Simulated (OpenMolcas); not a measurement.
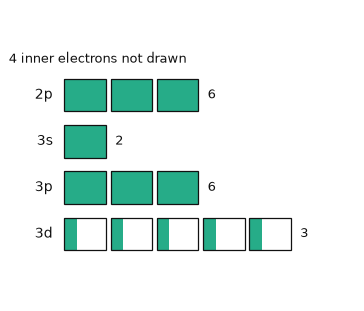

Fig. 1: The outer shells of the leading configuration of the lowest level: a box for each of the 2l + 1 orbitals, shaded by the share of the shell that is filled, with the electron count at the right.

## Run report: V²⁺, multiconfigurational calculation

- system: V²⁺, among 4 point charges of −3 e at 1.89 Å, tetrahedron (Td), whose field is part of the energies.
- method: state-averaged CASSCF, active space 3 electrons in the shell 3d, basis ANO-RCC-VDZP, DKH2 scalar Hamiltonian, spin-orbit coupling by RASSI with atomic mean-field integrals (OpenMolcas)

Input:
```
&GATEWAY
Coord
1

V 0.0 0.0 0.0
Basis=ANO-RCC-VDZP
Group=NoSym
NoMove
AngMom=0.0 0.0 0.0
AMFI
XField
4 Angstrom 0
1.091192 1.091192 1.091192 -3.000000
1.091192 -1.091192 -1.091192 -3.000000
-1.091192 1.091192 -1.091192 -3.000000
-1.091192 -1.091192 1.091192 -3.000000
&SEWARD
&RASSCF
FileOrb=start.orb
Symmetry=1
Spin=4
nActEl=3 0 0
Inactive=9
Ras2=5
CIRoot=10 10 1
SDav=10
CIMx=300
Iter=120 100
PrWF=0.3
OrbListing=Nothing
MaxOrb=0
SupSym
1
10 10 11 12 13 14 23 24 25 26 27
>>> COPY $Project.JobIph JOB001
&RASSCF
FileOrb=start.orb
Symmetry=1
Spin=2
nActEl=3 0 0
Inactive=9
Ras2=5
CIRoot=40 40 1
SDav=40
CIMx=300
Iter=120 100
PrWF=0.3
OrbListing=Nothing
MaxOrb=0
SupSym
1
10 10 11 12 13 14 23 24 25 26 27
>>> COPY $Project.JobIph JOB002
&RASSI
NrOfJobIphs=2 10 40
1 2 3 4 5 6 7 8 9 10
1 2 3 4 5 6 7 8 9 10 11 12 13 14 15 16 17 18 19 20 21 22 23 24 25 26 27
28 29 30 31 32 33 34 35 36 37 38 39 40
IphNames
JOB001
JOB002
EJob
SpinOrbit
DIPRint=1.0
SOCoupling=1000.0
Subsets=2
Property=9
'ANGMOM' 1 'ANGMOM' 2 'ANGMOM' 3 'MLTPL  1' 1 'MLTPL  1' 2 'MLTPL  1' 3
'AMFI' 1 'AMFI' 2 'AMFI' 3
SOProperty=3
'ANGMOM' 1 'ANGMOM' 2 'ANGMOM' 3
```

The file start.orb holds starting orbitals from an earlier step. A driver script formed the levels outside the program, from RASSI's spin-orbit matrix and the active-space energies, averaged over the components of each term or state.

Hardware: 1 thread of Intel Xeon @ 2.80GHz (Skylake/Cascade Lake), 24 GiB of memory available, shared host.

Launched with:
```bash
OMP_NUM_THREADS=1 MOLCAS_MEM=1689 MOLCAS_PROJECT=a pymolcas a.inp > a.log  # once for each step of the input, in one work folder
```

Output (extracts):
```
--- SEWARD ---
Basis set label: V.ANO-RCC...5S4P2D1F.

      Electronic valence basis set:
      ------------------
      Associated Effective Charge  23.000000 au
      Associated Actual Charge     23.000000 au
      Nuclear Model: Point charge

      Shell  nPrim  nBasis  Cartesian Spherical Contaminant
         s      21       5        X
         p      15       4        X
         d      10       2                 X
         f       6       1                 X
                  Relativistic Douglas-Kroll-Hess integrals:
                    - DKH order of Hamiltonian: 2
                    - DKH order of Properties : 0
                  Atomic mean-field integrals
--- RASSCF ---
Wave function specifications:
      -----------------------------

      Number of closed shell electrons          18
      Number of electrons in active shells       3
      Max number of holes in RAS1 space          0
      Max nr of electrons in RAS3 space          0
      Number of inactive orbitals                9
      Number of active orbitals                  5
      Number of secondary orbitals              20
      Spin quantum number                      1.5
      State symmetry                             1
Orbital specifications:
      -----------------------

      Symmetry species                           1
                                                 a
      Frozen orbitals                            0
      Inactive orbitals                          9
      Active orbitals                            5
      RAS1 orbitals                              0
      RAS2 orbitals                              5
      RAS3 orbitals                              0
      Secondary orbitals                        20
      Deleted orbitals                           0
      Number of basis functions                 34
      Number of CSFs                            10
      Number of root(s) required                10
      Iter CI   SX   CI       RASSCF       Energy    max ROT     max BLB   max BLB  Level Ln srch  Step   QN
          iter iter root      energy       change     param      element    value   shift minimum  type update
 Nr of preliminary CI iterations:   1
        1   1    7    0  -954.11177115    0.00E+00   1.52E-01*   8  21 1 -1.24E-01*  0.06   0.00    SX    NO
        2   1    7    0  -954.13273960   -2.10E-02* -1.04E-01*   9  22 1  9.82E-02*  0.16   0.00    SX    NO
        3   1    6    0  -954.13832201   -5.58E-03*  5.55E-02    9  22 1 -6.52E-02*  0.06   0.00    SX    NO
        4   1    6    0  -954.14011824   -1.80E-03*  4.63E-02    9  22 1  4.81E-02*  0.12   0.00    SX    NO
        5   1    6    0  -954.14126868   -1.15E-03* -1.81E-02    9  22 1 -3.61E-02*  0.07   0.58    LS   YES
        6   1    5    0  -954.14261211   -1.34E-03*  1.40E-03    8  21 1 -2.98E-03*  0.09   1.08    QN   YES
        7   1    4    0  -954.14261997   -7.86E-06* -1.42E-04    9  22 1 -1.24E-04*  0.09   1.02    QN   YES
        8   1    4    0  -954.14262000   -3.27E-08*  4.63E-05    9  22 1 -1.62E-05   0.09   1.25    QN   YES
        9   1    3    0  -954.14262000   -1.69E-09   8.61E-07    9  19 1  5.46E-07   0.09   1.01    QN   YES
      Convergence after  9 iterations
       10   1    3    0  -954.14262000   -9.09E-13   8.61E-07    9  19 1  1.25E-07   0.09   1.01    QN   YES
      Natural orbitals and occupation numbers for root  1
      sym 1:   1.000000   0.002136   0.997864   0.002136   0.997864
      Natural orbitals and occupation numbers for root  2
      sym 1:   0.974936   0.025064   1.000000   0.025064   0.974936
      Natural orbitals and occupation numbers for root  3
      sym 1:   0.021482   0.978518   1.000000   0.021482   0.978518
::    RASSCF root number  1 Total energy:   -954.18894288
::    RASSCF root number  2 Total energy:   -954.18894288
::    RASSCF root number  3 Total energy:   -954.18894288
::    RASSCF root number  4 Total energy:   -954.15378174
::    RASSCF root number  5 Total energy:   -954.15378174
::    RASSCF root number  6 Total energy:   -954.15378174
::    RASSCF root number  7 Total energy:   -954.10593675
::    RASSCF root number  8 Total energy:   -954.09736313
::    RASSCF root number  9 Total energy:   -954.09736313
::    RASSCF root number 10 Total energy:   -954.09736313
--- RASSCF ---
Wave function specifications:
      -----------------------------

      Number of closed shell electrons          18
      Number of electrons in active shells       3
      Max number of holes in RAS1 space          0
      Max nr of electrons in RAS3 space          0
      Number of inactive orbitals                9
      Number of active orbitals                  5
      Number of secondary orbitals              20
      Spin quantum number                      0.5
      State symmetry                             1
Orbital specifications:
      -----------------------

      Symmetry species                           1
                                                 a
      Frozen orbitals                            0
      Inactive orbitals                          9
      Active orbitals                            5
      RAS1 orbitals                              0
      RAS2 orbitals                              5
      RAS3 orbitals                              0
      Secondary orbitals                        20
      Deleted orbitals                           0
      Number of basis functions                 34
      Number of CSFs                            40
      Number of root(s) required                40
      Iter CI   SX   CI       RASSCF       Energy    max ROT     max BLB   max BLB  Level Ln srch  Step   QN
          iter iter root      energy       change     param      element    value   shift minimum  type update
 Nr of preliminary CI iterations:   1
        1   1    4    0  -954.05133602    0.00E+00   2.98E-02   13  26 1 -1.14E-02*  0.08   0.00    SX    NO
        2   1    6    0  -954.05219099   -8.55E-04* -2.13E-02    9  22 1 -2.50E-02*  0.05   0.00    SX    NO
        3   1    6    0  -954.05234550   -1.55E-04* -1.95E-02    9  22 1  1.64E-02*  0.07   0.00    SX    NO
        4   1    6    0  -954.05244858   -1.03E-04*  1.60E-02    9  22 1 -1.46E-02*  0.05   0.00    SX    NO
        5   1    6    0  -954.05251535   -6.68E-05*  7.15E-03    9  22 1  1.22E-02*  0.07   0.54    LS   YES
        6   1    4    0  -954.05268622   -1.71E-04*  2.47E-04    9  22 1  2.31E-04*  0.06   1.03    QN   YES
        7   1    3    0  -954.05268637   -1.48E-07* -1.01E-05    9  22 1 -2.25E-05   0.06   1.01    QN   YES
        8   1    3    0  -954.05268637   -6.35E-10  -1.67E-06    9  22 1 -4.84E-06   0.06   1.23    QN   YES
      Convergence after  8 iterations
        9   1    3    0  -954.05268637   -2.79E-11  -1.67E-06    9  19 1  4.53E-08   0.06   1.23    QN   YES
      Natural orbitals and occupation numbers for root  1
      sym 1:   0.017767   0.994570   1.913185   0.045837   0.028641
      Natural orbitals and occupation numbers for root  2
      sym 1:   0.043730   1.913185   0.994570   0.015660   0.032855
      Natural orbitals and occupation numbers for root  3
      sym 1:   0.932400   0.074259   1.655285   0.264007   0.074048
::    RASSCF root number  1 Total energy:   -954.15364472
::    RASSCF root number  2 Total energy:   -954.15364472
::    RASSCF root number  3 Total energy:   -954.12563856
::    RASSCF root number  4 Total energy:   -954.12563856
::    RASSCF root number  5 Total energy:   -954.12563856
::    RASSCF root number  6 Total energy:   -954.12246903
::    RASSCF root number  7 Total energy:   -954.12246903
::    RASSCF root number  8 Total energy:   -954.12246903
::    RASSCF root number  9 Total energy:   -954.10453501
::    RASSCF root number 10 Total energy:   -954.10453501
::    RASSCF root number 11 Total energy:   -954.10453501
::    RASSCF root number 12 Total energy:   -954.08727119
::    RASSCF root number 13 Total energy:   -954.08647705
::    RASSCF root number 14 Total energy:   -954.08647705
::    RASSCF root number 15 Total energy:   -954.08647705
::    RASSCF root number 16 Total energy:   -954.07299418
::    RASSCF root number 17 Total energy:   -954.07299418
::    RASSCF root number 18 Total energy:   -954.07299418
::    RASSCF root number 19 Total energy:   -954.06339267
::    RASSCF root number 20 Total energy:   -954.06339267
::    RASSCF root number 21 Total energy:   -954.04998507
::    RASSCF root number 22 Total energy:   -954.04998507
::    RASSCF root number 23 Total energy:   -954.04998507
::    RASSCF root number 24 Total energy:   -954.04496235
::    RASSCF root number 25 Total energy:   -954.04496235
::    RASSCF root number 26 Total energy:   -954.04496235
::    RASSCF root number 27 Total energy:   -954.03294153
::    RASSCF root number 28 Total energy:   -954.03294153
::    RASSCF root number 29 Total energy:   -954.02662271
::    RASSCF root number 30 Total energy:   -954.02662271
--- RASSI ---
SPIN-FREE ENERGIES:
  (Shifted by EMIN (a.u.) =       -954.1889428804)

 SF State       Relative EMIN(au)   Rel lowest level(eV)    D:o, cm**(-1)      L_eff

     1             0.0000000000        0.0000000000              0.0000         2.9
     2             0.0000000000        0.0000000000              0.0000         2.9
     3             0.0000000000        0.0000000000              0.0000         2.9
     4             0.0351611380        0.9567833062           7716.9778         3.0
     5             0.0351611380        0.9567833062           7716.9778         3.0
     6             0.0351611380        0.9567833062           7716.9778         3.0
    11             0.0352981637        0.9605119652           7747.0515         3.9
    12             0.0352981637        0.9605119652           7747.0515         3.9
    13             0.0633043221        1.7225983609          13893.6928         3.8
    14             0.0633043221        1.7225983609          13893.6928         3.8
    15             0.0633043221        1.7225983609          13893.6928         3.8
    16             0.0664738516        1.8088456520          14589.3241         4.4
    17             0.0664738516        1.8088456520          14589.3241         4.4
    18             0.0664738516        1.8088456520          14589.3241         4.4
     7             0.0830061279        2.2587118071          18217.7393         3.0
    19             0.0844078657        2.2968550351          18525.3852         2.8
    20             0.0844078657        2.2968550351          18525.3852         2.8
    21             0.0844078657        2.2968550351          18525.3852         2.8
     8             0.0915797545        2.4920120724          20099.4329         1.1
     9             0.0915797545        2.4920120724          20099.4329         1.1
    10             0.0915797545        2.4920120724          20099.4329         1.1
    22             0.1016716926        2.7666276973          22314.3573         4.0
    23             0.1024658306        2.7882372921          22488.6504         4.3
    24             0.1024658306        2.7882372921          22488.6504         4.3
    25             0.1024658306        2.7882372921          22488.6504         4.3
    26             0.1159486956        3.1551247398          25447.7972         4.5
    27             0.1159486956        3.1551247398          25447.7972         4.5
    28             0.1159486956        3.1551247398          25447.7972         4.5
    29             0.1255502069        3.4163951740          27555.0854         3.9
    30             0.1255502069        3.4163951740          27555.0854         3.9
    31             0.1389578131        3.7812347245          30497.7148         3.1
    32             0.1389578131        3.7812347245          30497.7148         3.1
    33             0.1389578131        3.7812347245          30497.7148         3.1
    34             0.1439805293        3.9179097960          31600.0736         4.1
    35             0.1439805293        3.9179097960          31600.0736         4.1
    36             0.1439805293        3.9179097960          31600.0736         4.1
    37             0.1560013492        4.2450129670          34238.3386         3.6
    38             0.1560013492        4.2450129670          34238.3386         3.6
    39             0.1623201754        4.4169569876          35625.1607         3.0
    40             0.1623201754        4.4169569876          35625.1607         3.0
Eigenvalues of complex Hamiltonian:
   -----------------------------------
  (Shifted by EMIN (a.u.) =       -954.1889428804)

 SO State       Relative EMIN(au)   Rel lowest level(eV)    D:o, cm**(-1)     J-value

     1            -0.0006497310        0.0000000000              0.0000         2.2
     2            -0.0006497310        0.0000000000              0.0000         2.2
     3            -0.0006497310        0.0000000000              0.0000         2.2
     4            -0.0006497310        0.0000000000              0.0000         2.2
     5            -0.0006015274        0.0013116853             10.5795         2.2
     6            -0.0006015274        0.0013116853             10.5795         2.2
     7             0.0003624463        0.0275427460            222.1472         3.2
     8             0.0003624463        0.0275427460            222.1472         3.3
     9             0.0003624463        0.0275427460            222.1472         2.7
    10             0.0003624463        0.0275427460            222.1472         2.6
    11             0.0009635326        0.0438991395            354.0704         3.4
    12             0.0009635326        0.0438991395            354.0704         3.4
    13             0.0347852907        0.9642360612           7777.0883         2.5
    14             0.0347852907        0.9642360612           7777.0883         2.5
    15             0.0349613424        0.9690266730           7815.7272         2.6
    16             0.0349613424        0.9690266730           7815.7272         2.7
    17             0.0349613424        0.9690266730           7815.7272         2.7
    18             0.0349613424        0.9690266730           7815.7272         2.6
    19             0.0351576188        0.9743676260           7858.8049         2.7
    20             0.0351576188        0.9743676260           7858.8049         2.8
    21             0.0351576188        0.9743676260           7858.8049         3.3
    22             0.0351576188        0.9743676260           7858.8049         3.3
    23             0.0353692881        0.9801274409           7905.2609         2.9
    24             0.0353692881        0.9801274409           7905.2609         2.9
    25             0.0355281488        0.9844502616           7940.1268         3.3
    26             0.0355281488        0.9844502616           7940.1268         3.2
    27             0.0355281488        0.9844502616           7940.1268         2.8
    28             0.0355281488        0.9844502616           7940.1268         2.8
    29             0.0629685296        1.7311410624          13962.5943         2.8
    30             0.0629685296        1.7311410624          13962.5943         2.8
    31             0.0634509512        1.7442684207          14068.4736         3.0
    32             0.0634509512        1.7442684207          14068.4736         3.0
    33             0.0634509512        1.7442684207          14068.4736         3.3
    34             0.0634509512        1.7442684207          14068.4736         3.3
    35             0.0660333659        1.8145395048          14635.2481         3.6
    36             0.0660333659        1.8145395048          14635.2481         3.6
    37             0.0667415493        1.8338101568          14790.6764         3.8
    38             0.0667415493        1.8338101568          14790.6764         3.8
    39             0.0667415493        1.8338101568          14790.6764         3.4
    40             0.0667415493        1.8338101568          14790.6764         3.4
    41             0.0829943350        2.2760709859          18357.7505         2.6
Weights of the five most important spin-orbit-free states for each spin-orbit state.

 SO State  Total energy (au)           Spin-free states, spin, and weights
 -------------------------------------------------------------------------------------------------------
    1        -0.000650       3 1.5  0.4476    1 1.5  0.3061    2 1.5  0.2448   12 0.5  0.0005    6 1.5  0.0003
    2        -0.000650       3 1.5  0.4474    1 1.5  0.3013    2 1.5  0.2498   12 0.5  0.0005    6 1.5  0.0003
    3        -0.000650       2 1.5  0.4193    1 1.5  0.3595    3 1.5  0.2197   11 0.5  0.0005    5 1.5  0.0004
    4        -0.000650       2 1.5  0.4174    1 1.5  0.3645    3 1.5  0.2166   11 0.5  0.0005    5 1.5  0.0004
    5        -0.000602       1 1.5  0.3333    3 1.5  0.3333    2 1.5  0.3333    5 1.5  0.0000    4 1.5  0.0000
    6        -0.000602       1 1.5  0.3333    2 1.5  0.3333    3 1.5  0.3333    6 1.5  0.0000    5 1.5  0.0000
    7         0.000362       3 1.5  0.5719    1 1.5  0.2188    2 1.5  0.2087    6 1.5  0.0002    4 1.5  0.0002
    8         0.000362       3 1.5  0.4935    1 1.5  0.2840    2 1.5  0.2218    4 1.5  0.0002    6 1.5  0.0002
    9         0.000362       1 1.5  0.4700    2 1.5  0.4316    3 1.5  0.0976    5 1.5  0.0002    4 1.5  0.0002
   10         0.000362       2 1.5  0.4703    1 1.5  0.3597    3 1.5  0.1693    5 1.5  0.0002    6 1.5  0.0002
   11         0.000964       3 1.5  0.3332    1 1.5  0.3332    2 1.5  0.3332   22 0.5  0.0001    6 1.5  0.0000
   12         0.000964       1 1.5  0.3332    3 1.5  0.3332    2 1.5  0.3332   22 0.5  0.0001    4 1.5  0.0000
```

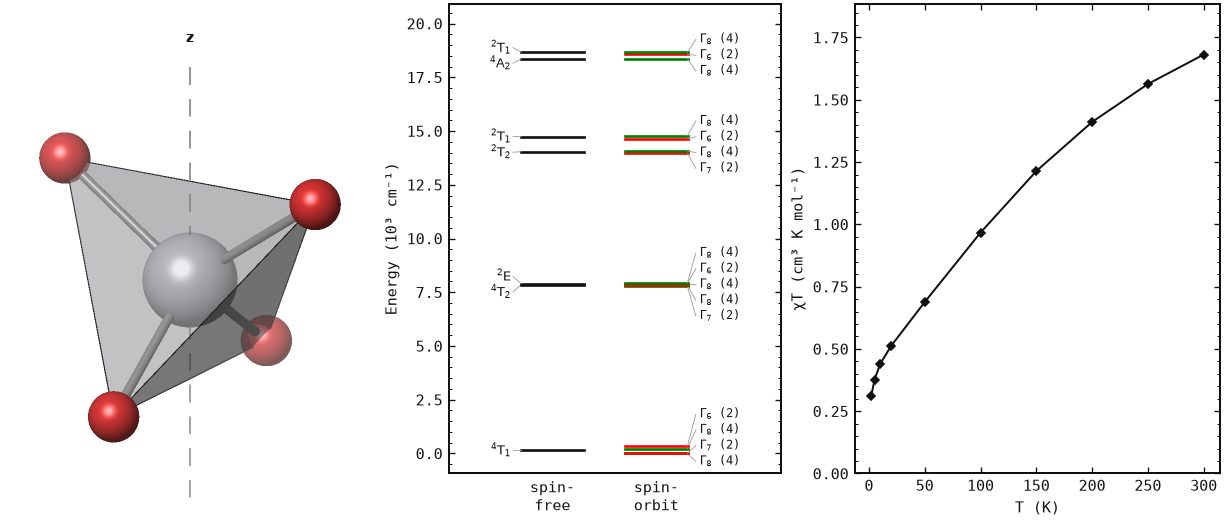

Fig. 2: V²⁺ (3d³) among 4 point charges of −3 e at 1.89 Å, arranged as: tetrahedron (Td), with its levels and susceptibility. Labels give the representation in O, Td, D4 or D3 as the site allows (double group for half-integer spin) where it could be assigned and, in brackets, the degeneracy; spin-free states, where drawn, share the zero of the spin-orbit levels. Powder susceptibility by Van Vleck's formula. The ground level is Γ₈, 4-fold degenerate, 100 % from states of spin multiplicity 4. The next level lies at 11 cm⁻¹ (Γ₇). The lowest spin-free state is ⁴T₁, from the free-ion F term; of the same spin there follow at 7,720 cm⁻¹ (⁴T₂) and 18,200 cm⁻¹ (⁴A₂) above it. χT is 0.311 cm³ K mol⁻¹ at 2 K and 1.68 at 300 K, an effective moment of 3.67 μB.

Key numbers:

- outcome: converged
- energy of the lowest spin-free term: −954.18894 hartree
- energy of the lowest spin-orbit level: −954.18959 hartree
- largest spread among components of a term: 0.0 cm⁻¹
- wall time: 14 s

Remarks:

Without dynamic correlation the splittings between terms come out too large, often by 20 to 50 %. Limits: point charges lack covalency, field too small at true ligand charges.
